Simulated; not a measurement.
# CoCl2: a trial structure relaxed, part 2 of 3

Where does CoCl2 go from the start given, structure listed in a database for this formula (R-3m, No. 166)?

DFT PBE, scalar-relativistic, plane waves, PAW. Earlier steps stand in the parts before.

### Step 3. The relaxation

Contents of input.yaml:

```yaml
crystal:
  lattice:
    - [1.7739529591, 1.0241922184, 5.9250949398]
    - [-1.7739529591, 1.0241922184, 5.9250949398]
    - [0.0, -2.0483844369, 5.9250949398]
  atoms:
    - { symbol: Co, position: [0.0, 0.0, 0.0], spin: 2.76 }
    - { symbol: Cl, position: [0.74081789, 0.74081789, 0.74081789], spin: 0.19 }
    - { symbol: Cl, position: [0.25918211, 0.25918211, 0.25918211], spin: 0.19 }
basis:
  ecutwfc: 420
kpoints:
  mp_grid: { grid: [12, 12, 12] }
hamiltonian:
  xc: pbe
scf:
  occupations: { method: gaussian, width: 0.02 }
output:
  forces: true
  stress: true
  eigenvalues: true
  populations: true
magnetization:
  spin_polarized: true
relax:
  adjacent_minimum: "off"
  f_tol: 0.01
  max_steps: 80
  cell: { stress_tol: 0.05 }
```

Started as:

```
$ dft run input.yaml --threads 1 --pin off --max-ram 2560MiB --backend cpu --events-out ev --progress --plain --runs-dir out
```

The program printed:

```text
Warning: RAYON_NUM_THREADS=1 ignored (pool sized by the plan → 1); use --threads N
basis.fft_grid_basis auto: the FFT boxes are laid along the combinations [[1, 0, -1], [0, 1, -1], [0, 0, 1]] of the cell's own vectors, 3.548, 3.548 and 6.269 Å long. The dense box has 24×24×45 points. Along the cell's own vectors, as sized, it would have 45×45×45, 3.52 times as many. Of the 12 symmetry operations that the crystal satisfies within crystal.symmetry.tolerance (time reversal apart; of a slab, those that keep its plane) the dense box along the cell's own vectors carries 12, and the one as laid loses 8 of those. basis.fft_grid_basis: typed keeps the cell's own vectors: state it where this run's energies or levels are differenced outside the engine with another run's, or held beside a run that keeps those vectors.
Engine: dft, aarch64-unknown-linux-gnu
Pseudopotentials: kind: paw
Pseudopotential: Co, paw, valence charge 17, recommended cutoff 420 eV (normal), Co.paw
Pseudopotential: Cl, paw, valence charge 7, recommended cutoff 420 eV (normal), Cl.paw
Functional definition: PBE
  parameter kappa = 0.804
  parameter beta = 0.06672455060314922
  exchange = pbe_x(kappa = kappa, mu = beta*pi^2/3)
  correlation = pbe_c(beta = beta)
Crystal: 3 atoms, lattice volume = 64.591 Å³
Basis set: ecut = 420 eV, 1249 PW (Γ), FFT grids on a1−a3, a2−a3, a3, exchange–correlation on 48×48×90 points (8 copies of the dense FFT grid, shifted against one another)
Bands: 22, of which v1, the nominal top of the filled ones, is band 16 counted from 1 (15 counted from 0)
Symmetry: 12 space group operations
Space group: R-3m (ITA 166), of the structure as read, at distance tolerance 4.0e-5 Å
Magnetic group: BNS 166.97 (UNI 1327), of the structure as read, at distance tolerance 4.0e-5 Å
k-points: 189 of 1728
Non-local potential: Co, projectors of the file, l = 0: 3, l = 1: 2, l = 2: 3, l = 3: 1
Non-local potential: Cl, projectors of the file, l = 0: 2, l = 1: 2, l = 2: 2
PAW form: soft (Blöchl's): semilocal exchange-correlation on the pseudo side does not see the compensation charge
PAW one-centre angular grid: Co, 590 points (default); XC on 64 Gauss nodes
PAW one-centre angular grid: Cl, 110 points (default); XC on 64 Gauss nodes
Initial density: superposition of atomic densities (chi_scale 0.1, normalization cell, long waves kept (reshape's long-wave potential 0.25 eV rms))
Starting moments: Σ|m| = 3.14 μB on 3 of 3 sites
Initial wavefunctions: pseudopotential atomic-orbital guess
Functional: x = pbe(κ = 0.804, μ = 0.2195149727645171), c = pbe(β = 0.06672455060314922)
SCF iter   1: F=—  HF=-7287.988010 eV  |F-HF|=—  |Δ(HF+E_count)|=         —  Δρ=1.33e-1 (↑6.73e-2 ↓1.33e-1)  dr2=2.65e1  dr2_m=7.30e-1  M=2.417 μB ∫|m|=2.417 μB  β_m=0.30  ethr=3.10e-3  ⟨swp⟩=6.1  Hψ=39688  notcnv=0
Mixer restart at iter 1: flushing history
preconditioner: auto → Kerker (q_TF=auto, 2.414 Å⁻¹)  [metal: Δε(μ)=0.003 eV  Ē_g=11.315 eV  σ=0.020 eV  W_gap=0.08  n_scr=16 (ndim 8)  ℏωp=22.2 eV  f_vac=0.118  D(μ)=10.97/eV (n_scr^D=190)]
spin=Collinear: Kerker preconditioning applied to the charge; magnetization (m = ρ↑ − ρ↓) channel mixes plain (no charge-response kernel on spin).
SCF iter   2: F=—  HF=-7287.229385 eV  |F-HF|=—  |Δ(HF+E_count)|=   7.59e-1  Δρ=4.22e-2 (↑2.22e-2 ↓4.22e-2)  dr2=5.89e0  dr2_m=9.49e-2  M=2.752 μB ∫|m|=2.754 μB  β_m=0.36  ethr=3.10e-3  ⟨swp⟩=3.0  Hψ=20576  notcnv=0  defer=729
SCF iter   3: F=—  HF=-7286.775511 eV  |F-HF|=—  |Δ(HF+E_count)|=   4.54e-1  Δρ=1.96e-2 (↑1.38e-2 ↓1.96e-2)  dr2=1.80e0  dr2_m=2.18e-2  M=2.841 μB ∫|m|=2.847 μB  β_m=0.54  ethr=3.10e-3  ⟨swp⟩=3.2  Hψ=15403  notcnv=0  defer=740
SCF iter   4: F=—  HF=-7286.564542 eV  |F-HF|=—  |Δ(HF+E_count)|=   2.11e-1  Δρ=2.63e-2 (↑7.31e-3 ↓2.63e-2)  dr2=4.26e-1  dr2_m=8.47e-2  M=2.993 μB ∫|m|=3.013 μB  β_m=0.65  ethr=3.10e-3  ⟨swp⟩=2.9  Hψ=15235  notcnv=0  defer=729
SCF iter   5: F=—  HF=-7286.830294 eV  |F-HF|=—  |Δ(HF+E_count)|=   2.66e-1  Δρ=9.39e-3 (↑2.26e-3 ↓9.39e-3)  dr2=6.72e-2  dr2_m=1.26e-2  M=3.000 μB ∫|m|=3.028 μB  β_m=0.83  ethr=1.37e-3  ⟨swp⟩=3.2  Hψ=17829  notcnv=0  defer=731
SCF iter   6: F=—  HF=-7286.856767 eV  |F-HF|=—  |Δ(HF+E_count)|=         —  Δρ=4.99e-3 (↑1.57e-3 ↓4.99e-3)  dr2=1.83e-2  dr2_m=2.57e-3  M=3.000 μB ∫|m|=3.031 μB  β_m=0.83  ethr=2.17e-4  ⟨swp⟩=2.5  Hψ=17233  notcnv=0  defer=734
Mixer restart at iter 6: flushing history
SCF iter   7: F=—  HF=-7286.863530 eV  |F-HF|=—  |Δ(HF+E_count)|=   6.76e-3  Δρ=2.67e-3 (↑2.67e-3 ↓1.57e-3)  dr2=7.81e-3  dr2_m=3.51e-4  M=3.000 μB ∫|m|=3.030 μB  β_m=0.77  ethr=5.92e-5  ⟨swp⟩=2.8  Hψ=17351  notcnv=0  defer=793
SCF iter   8: F=—  HF=-7286.862157 eV  |F-HF|=—  |Δ(HF+E_count)|=   1.37e-3  Δρ=1.88e-3 (↑1.16e-3 ↓1.88e-3)  dr2=6.90e-3  dr2_m=1.07e-4  M=3.000 μB ∫|m|=3.029 μB  β_m=0.72  ethr=2.52e-5  ⟨swp⟩=2.1  Hψ=16616  notcnv=0  defer=793
SCF iter   9: F=—  HF=-7286.861954 eV  |F-HF|=—  |Δ(HF+E_count)|=   2.03e-4  Δρ=3.28e-4 (↑3.28e-4 ↓3.19e-4)  dr2=1.46e-3  dr2_m=2.83e-6  M=3.000 μB ∫|m|=3.029 μB  β_m=0.86  ethr=2.22e-5  ⟨swp⟩=2.1  Hψ=12456  notcnv=0  defer=793
SCF iter  10: F=—  HF=-7286.862224 eV  |F-HF|=—  |Δ(HF+E_count)|=   2.70e-4  Δρ=2.38e-4 (↑1.56e-4 ↓2.38e-4)  dr2=2.19e-4  dr2_m=2.38e-6  M=3.000 μB ∫|m|=3.029 μB  β_m=0.93  ethr=4.71e-6  ⟨swp⟩=2.1  Hψ=12722  notcnv=0  defer=793
SCF iter  11: F=—  HF=-7286.862277 eV  |F-HF|=—  |Δ(HF+E_count)|=   5.29e-5  Δρ=1.96e-4 (↑9.75e-5 ↓1.96e-4)  dr2=4.57e-5  dr2_m=1.91e-6  M=3.000 μB ∫|m|=3.029 μB  β_m=0.97  ethr=7.06e-7  ⟨swp⟩=2.0  Hψ=13145  notcnv=0  defer=793
SCF iter  12: F=—  HF=-7286.862306 eV  |F-HF|=—  |Δ(HF+E_count)|=   2.91e-5  Δρ=3.86e-5 (↑3.09e-5 ↓3.86e-5)  dr2=1.76e-6  dr2_m=7.32e-8  M=3.000 μB ∫|m|=3.029 μB  β_m=0.98  ethr=1.48e-7  ⟨swp⟩=1.9  Hψ=11569  notcnv=0  defer=791
SCF iter  13: F=—  HF=-7286.862306 eV  |F-HF|=—  |Δ(HF+E_count)|=   2.42e-8  Δρ=1.34e-5 (↑5.72e-6 ↓1.34e-5)  dr2=1.69e-7  dr2_m=1.15e-8  M=3.000 μB ∫|m|=3.029 μB  β_m=0.99  ethr=5.66e-9  ⟨swp⟩=2.0  Hψ=14259  notcnv=0  defer=791
SCF iter  14: F=—  HF=-7286.862306 eV  |F-HF|=—  |Δ(HF+E_count)|=   3.88e-8  Δρ=1.49e-6 (↑1.49e-6 ↓1.49e-6)  dr2=8.59e-9  dr2_m=6.53e-11  M=3.000 μB ∫|m|=3.029 μB  β_m=1.00  ethr=5.45e-10  ⟨swp⟩=2.2  Hψ=11207  notcnv=0  defer=792
iter 15 did not close the SCF: its close was put off until two iterations running show no level that it waits for move by more than its bar (scf_convergence_deferred on its scf_iter line)
SCF iter  15: F=-7286.862306 eV  HF=-7286.862306 eV  |F-HF|=5.89e-10  |Δ(HF+E_count)|=   1.02e-8  Δρ=8.20e-7 (↑2.88e-7 ↓8.20e-7)  dr2=3.93e-10  dr2_m=8.18e-11  M=3.000 μB ∫|m|=3.029 μB  β_m=1.00  ethr=2.77e-11  ⟨swp⟩=8.7  Hψ=40647  notcnv=0
iter 16 did not close the SCF: its close was put off until two iterations running show no level that it waits for move by more than its bar (scf_convergence_deferred on its scf_iter line)
SCF iter  16: F=-7286.862306 eV  HF=-7286.862306 eV  |F-HF|=5.09e-11  |Δ(HF+E_count)|=  6.12e-10  Δρ=2.13e-7 (↑9.03e-8 ↓2.13e-7)  dr2=5.30e-11  dr2_m=3.15e-12  M=3.000 μB ∫|m|=3.029 μB  β_m=1.00  ethr=1.27e-12  ⟨swp⟩=1.0  Hψ=21733  notcnv=0
SCF iter  17: F=-7286.862306 eV  HF=-7286.862306 eV  |F-HF|=3.64e-12  |Δ(HF+E_count)|=  7.46e-11  Δρ=1.51e-7 (↑3.21e-8 ↓1.51e-7)  dr2=1.39e-11  dr2_m=2.75e-12  M=3.000 μB ∫|m|=3.029 μB  ethr=1.00e-12  ⟨swp⟩=1.0  Hψ=19273  notcnv=0
SCF 1 converged in 17 iterations: F = -7286.862306 eV  dr2 = 1.39e-11
relax step   1: F+E_penalty+E_count = -7286.86230601 eV  Δ(F+E_penalty+E_count) = +0.000e0 eV  max|allowed force component| = 4.666e-3 eV/Å  Δτ_max = 0.0000 Å  P = +0.596 GPa  Ω = 64.591 Å³  (17 SCF iters, dr2 threshold 1.00e-7 eV, accepted)
[... from here on, the SCF cycles and remarks between the steps are left out ...]
relax step   2: F+E_penalty+E_count = -7286.86961958 eV  Δ(F+E_penalty+E_count) = -7.314e-3 eV  max|allowed force component| = 5.120e-2 eV/Å  Δτ_max = 0.0413 Å  P = +0.386 GPa  Ω = 66.683 Å³  energy of the carried Pulay correction = -5.333e-4 eV  (7 SCF iters, dr2 threshold 3.00e-7 eV, accepted)
relax step   3: F+E_penalty+E_count = -7286.87429234 eV  Δ(F+E_penalty+E_count) = -4.673e-3 eV  max|allowed force component| = 2.277e-2 eV/Å  Δτ_max = 0.0315 Å  P = +0.069 GPa  Ω = 68.698 Å³  energy of the carried Pulay correction = -1.028e-3 eV  (7 SCF iters, dr2 threshold 3.00e-7 eV, accepted)
relax step   4: F+E_penalty+E_count = -7286.87522012 eV  Δ(F+E_penalty+E_count) = -9.278e-4 eV  max|allowed force component| = 1.324e-2 eV/Å  Δτ_max = 0.0133 Å  P = +0.151 GPa  Ω = 69.326 Å³  energy of the carried Pulay correction = -1.175e-3 eV  (7 SCF iters, dr2 threshold 3.00e-7 eV, accepted)
relax step   5: F+E_penalty+E_count = -7286.87521519 eV  Δ(F+E_penalty+E_count) = +4.925e-6 eV  max|allowed force component| = 1.054e-2 eV/Å  Δτ_max = 0.0029 Å  P = -0.063 GPa  Ω = 69.767 Å³  energy of the carried Pulay correction = -1.281e-3 eV  (7 SCF iters, dr2 threshold 6.91e-8 eV, accepted)
relax step   6: F+E_penalty+E_count = -7286.87524935 eV  Δ(F+E_penalty+E_count) = -3.415e-5 eV  max|allowed force component| = 5.508e-4 eV/Å  Δτ_max = 0.0006 Å  P = +0.003 GPa  Ω = 69.701 Å³  energy of the carried Pulay correction = -1.266e-3 eV  (7 SCF iters, dr2 threshold 1.11e-8 eV, accepted)
relax step   7: F+E_penalty+E_count = -7286.87805065 eV  Δ(F+E_penalty+E_count) = -2.801e-3 eV  max|allowed force component| = 3.414e-4 eV/Å  Δτ_max = 0.0000 Å  P = +0.085 GPa  Ω = 69.701 Å³  stress off target by 1.84e-1 GPa  SCF on the basis re-selected at this cell (its energy is not comparable with the rows above)  (11 SCF iters)
relax step   8: F+E_penalty+E_count = -7286.87861572 eV  Δ(F+E_penalty+E_count) = -5.651e-4 eV  max|allowed force component| = 2.186e-3 eV/Å  Δτ_max = 0.0133 Å  P = +0.046 GPa  Ω = 70.510 Å³  energy of the carried Pulay correction = -2.067e-4 eV  (7 SCF iters, dr2 threshold 8.43e-8 eV, accepted)
relax step   9: F+E_penalty+E_count = -7286.87888500 eV  Δ(F+E_penalty+E_count) = -2.693e-4 eV  max|allowed force component| = 7.316e-3 eV/Å  Δτ_max = 0.0320 Å  P = +0.045 GPa  Ω = 72.384 Å³  energy of the carried Pulay correction = -8.068e-4 eV  (8 SCF iters, dr2 threshold 3.27e-8 eV, accepted)
relax step  10: F+E_penalty+E_count = -7286.87884065 eV  Δ(F+E_penalty+E_count) = +4.435e-5 eV  max|allowed force component| = 2.531e-4 eV/Å  Δτ_max = 0.0022 Å  P = +0.005 GPa  Ω = 72.583 Å³  energy of the carried Pulay correction = -8.818e-4 eV  (7 SCF iters, dr2 threshold 1.12e-8 eV, accepted)
relax step  11: F+E_penalty+E_count = -7286.87873718 eV  Δ(F+E_penalty+E_count) = +1.035e-4 eV  max|allowed force component| = 6.640e-4 eV/Å  Δτ_max = 0.0048 Å  P = +0.002 GPa  Ω = 72.879 Å³  energy of the carried Pulay correction = -9.983e-4 eV  (10 SCF iters, accepted)
relax step  12: F+E_penalty+E_count = -7286.87974158 eV  Δ(F+E_penalty+E_count) = -1.004e-3 eV  max|allowed force component| = 5.850e-4 eV/Å  Δτ_max = 0.0000 Å  P = -0.006 GPa  Ω = 72.879 Å³  stress off target by 1.93e-2 GPa  SCF on the basis re-selected at this cell (its energy is not comparable with the rows above)  (15 SCF iters)
basis re-selected at this cell: Δ(F+E_penalty+E_count) = -1.004e-3 eV, ΔP = -0.008 GPa vs the last step (what re-selecting the basis moved, of the pressure what is left beyond the Pulay correction that the steps carried, after the strain that the cell walked since its last selection, with what the two solves' SCF thresholds leave and, on support functions, any second-order correction that the steps lacked; it is no measure of the basis error at this ecutwfc). The dense FFT grid was sized anew with the basis: this SCF ran on 24×24×48 points, the steps before it on 24×24×45, so part of this shift can come from that change (see relax.cell in the input reference). This SCF's stress stands 1.93e-2 GPa from its target on what of the cell is left free (relax.cell.stress_tol is 5.00e-2 GPa) and its largest allowed force component is 5.85e-4 eV/Å (relax.f_tol is 1.00e-2 eV/Å): within both
SCF converged after 15 iterations
Magnetization: 3.0000 μB (17.0000 up, 14.0000 down)
Absolute magnetization: 3.0289 μB (∫|ρ↑−ρ↓|, with the PAW one-centre terms)
Spin contamination: 0.0055 ħ² per cell (⟨S²⟩ above its minimum at these occupations)
Per-site moments (μB) at R_I (Å): [(2.5107401901154436, 1.0069470002767782), (0.17434329603863202, 1.0069470002767782), (0.17434329603863233, 1.0069470002767782)]
Free energy (F): -7286.879742 eV
Harris-Foulkes:  -7286.879742 eV  (|F-HF|=5.28e-11)
Internal energy: -7286.879742 eV  (E = F + TS)
E sigma→0 (E₀):  -7286.879742 eV
Fermi energy:    3.895474 eV
--- Per-component energies (eV) ---
  E_band       = -536.311030
  E_kinetic    = 764.322868
  E_local      = -6251.142320  (includes V_loc(G=0)·N_el)
  E_nonlocal   = 522.161507
  E_hartree    = 2679.150217
  E_xc         = -368.589331
  E_vxc        = -442.955253  (∫ρ·V_xc dr)
  E_paw        = -2837.550946  (= ΣΔE_a)
  E_vpaw       = -486.998613  (= ΣTr[D̂ρ^β])
  E_aug_tail   = 0.000262  (compensation charges beyond the density's cutoff)
  E_ewald      = -1795.231999
  E_smearing   = -0.000000  (= −TS)
  E_closure    = 0.000000  (closes the sum)
  Σ components = -7286.879742   (vs F -7286.879742, Δ=0.00e0)
--- Forces (eV/Å), atoms counted from 1 ---
  atom   1  Co     0.00000000     0.00000000     0.00000000
  atom   2  Cl    -0.00000000    -0.00000000     0.00058497
  atom   3  Cl     0.00000000     0.00000000    -0.00058497
  max |Σ_I F_I| component: 0.00e0 eV/Å
--- Stress (GPa, compression-positive) ---
       -0.018419       0.000000      -0.000000
        0.000000      -0.018419      -0.000000
       -0.000000      -0.000000       0.019274
  P = ⅓ Tr σ = -0.0059 GPa (-0.059 kbar)
--- Band table (eV; the first three rows and the last of 378) ---
  k-point 0 ↑: bands = ["-92.7442", "-56.5057", "-55.7708", "-55.7708", "-12.0905", "-11.2222", "-1.6022", "-0.6682", "-0.6682", "1.1147", "1.6153", "1.6650", "1.6650", "1.7482", "1.7482", "3.3905", "3.3905", "7.6923", "9.3538", "11.9168", "12.4119", "12.4119"]
  k-point 1 ↑: bands = ["-92.7442", "-56.5057", "-55.7710", "-55.7709", "-12.0459", "-11.2077", "-1.5445", "-0.7241", "-0.6542", "0.9558", "1.3774", "1.3955", "1.6606", "1.9206", "1.9842", "3.2182", "3.3451", "7.9709", "9.6589", "11.5283", "12.5755", "12.6257"]
  k-point 2 ↑: bands = ["-92.7441", "-56.5056", "-55.7716", "-55.7710", "-11.9193", "-11.1693", "-1.3877", "-0.8537", "-0.6167", "0.3599", "1.1034", "1.2338", "1.6804", "2.0038", "2.1621", "2.8826", "3.2524", "8.6411", "10.2615", "11.0665", "12.7673", "12.9823"]
  k-point 188 ↓: bands = ["-89.7023", "-53.2130", "-52.9559", "-52.9559", "-11.8517", "-11.0248", "-0.8936", "0.5939", "0.5939", "1.3970", "1.9448", "1.9448", "3.1081", "3.1081", "4.2455", "5.6003", "5.6003", "9.0512", "9.4982", "11.0160", "12.7471", "12.7471"]
--- Relaxed structure (10 steps of the walk, 10 accepted, 2 SCFs on fresh bases) ---
  F+E_penalty+E_count = -7286.87974158 eV   max|allowed force component| = 5.850e-4 eV/Å   (the final SCF, on the basis selected at the relaxed cell)
  cell:  # Å, volume = 72.8793 Å³
    - [1.776331815849803, 1.025565652032225, 6.667538628132652]
    - [-1.776331815849803, 1.025565652032225, 6.667538628132652]
    - [-2.537703627279975e-33, -2.051131304120715, 6.667538628123997]
  atoms:
    - { symbol: Co, position: [-1.3012250763519943e-19, -1.3012250763519933e-19, -1.3012250763613105e-19] }
    - { symbol: Cl, position: [0.7328348529186187, 0.7328348529186187, 0.7328348529186188] }
    - { symbol: Cl, position: [0.2671651470813811, 0.2671651470813811, 0.2671651470813811] }
--- Löwdin populations: 3 sites ---
  site symbol       q [e]    m [muB]
     0     Co     15.9948     2.5138
     1     Cl      7.4177     0.2450
     2     Cl      7.4177     0.2450
  spilling = 0.005477 (of n_electrons = 31.000000)
```

It took 8 min on 1 thread of Arm Neoverse V1, shared host; peak memory 0.68 GiB.

Relaxation path:

```csv
step,E - E(step 1) (eV/cell),largest force component (eV/Å),pressure (GPa),volume (Å³)
1,0.0000,0.0047,0.60,64.59
2,-0.0073,0.0512,0.39,66.68
3,-0.0120,0.0228,0.07,68.70
4,-0.0129,0.0132,0.15,69.33
5,-0.0129,0.0105,-0.06,69.77
6,-0.0129,0.0006,0.00,69.70
7,-0.0157,0.0003,0.08,69.70
8,-0.0163,0.0022,0.05,70.51
9,-0.0166,0.0073,0.05,72.38
10,-0.0165,0.0003,0.01,72.58
11,-0.0164,0.0007,0.00,72.88
12,-0.0174,0.0006,-0.01,72.88
```

Step 1 is the start. Steps 7, 12 each repeat the geometry before them on a plane-wave basis chosen anew, so the energy can jump there without any move.

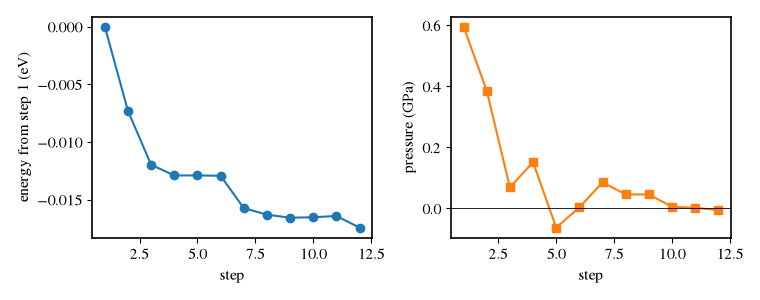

Energy and pressure along the relaxation.

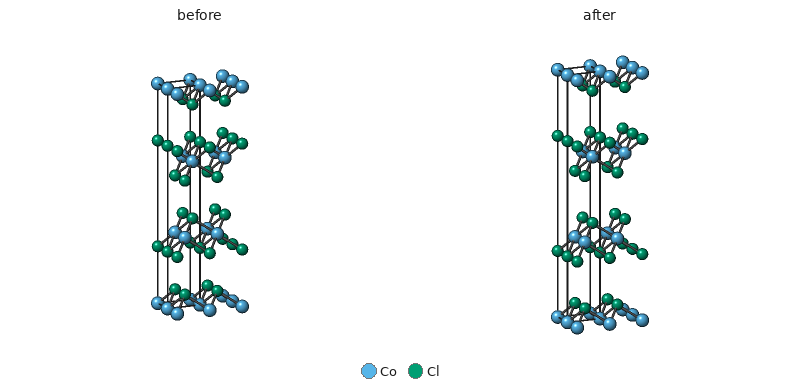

Before and after, at one scale.

Lengths and angles in the start's conventional setting:

|  | before | after | change |
| --- | --- | --- | --- |
| a (Å) | 3.548 | 3.553 | +0.1 % |
| b (Å) | 3.548 | 3.553 | +0.1 % |
| c (Å) | 17.775 | 20.003 | +12.5 % |
| volume (Å³/atom) | 21.53 | 24.29 | +12.8 % |
| shortest distance (Å) | 2.436 | 2.441 | +0.2 % |
| space group (0.01 Å) | R-3m | R-3m | same |

The end holds layers, chains or molecules that no bond joins, and this functional has no dispersion term, so the space between them comes out too large.

The run keeps the 12 symmetry operations of the start, so it could not have lowered the symmetry.

Per atom:

| atom | moment in the atom's sphere (μB) | Löwdin electrons |
| --- | --- | --- |
| Co1 | 2.51 | 15.99 |
| Cl2 | 0.17 | 7.42 |
| Cl3 | 0.17 | 7.42 |

The Löwdin counts miss 0.17 of the 31 electrons, which the atomic orbitals do not span, so they are no charges.

(Continued in part 3 of 3.)
